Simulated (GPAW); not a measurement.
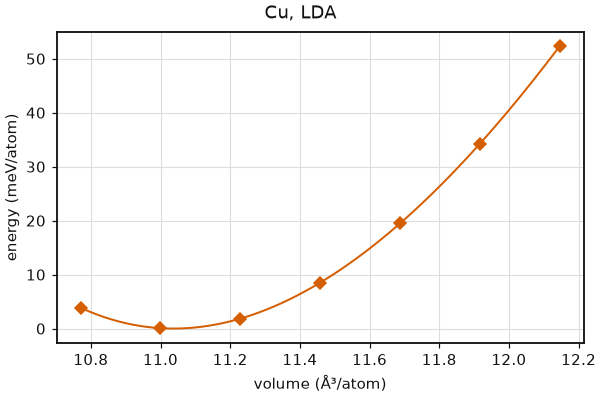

**Figure.** Energy against volume for Cu, space group I4/mmm (No. 139).

A third-order Birch–Murnaghan fit gives V0 = 11.04 Å³/atom, B0 = 183 GPa and B′ = 5.1. The energy is 3.85 meV/atom at volume 10.77 Å³/atom and 52.35 meV/atom at 12.15 Å³/atom; the lowest computed point is at volume 11.00 Å³/atom (0.08 meV/atom).

How it was computed, with GPAW 26.7.0: PAW DFT in plane waves, on a grid or in atomic orbitals, no spin polarisation; energies at scaled volumes of the given cell, shape and fractions fixed, counted from the fit's minimum, third-order Birch-Murnaghan fit. Level: LDA.

k mesh 13×13×13; occupations Fermi–Dirac; smearing width 0.05 eV; potentials GPAW PAW data sets (gpaw data 1.2.1); wave cutoff 600 eV; program settings basis pw.

Cell as given: a = 2.461 Å, b = 2.461 Å, c = 2.461 Å, α = 108.22°, β = 108.22°, γ = 112.01°; 1 atom.

Caveats: shape and atomic fractions are frozen while scaling, which makes layered, chain and framework solids too stiff.

The LDA equation of state behind this needed 2.4 min of wall time on one thread of Arm Neoverse V1. The host was shared, so the time is rough.
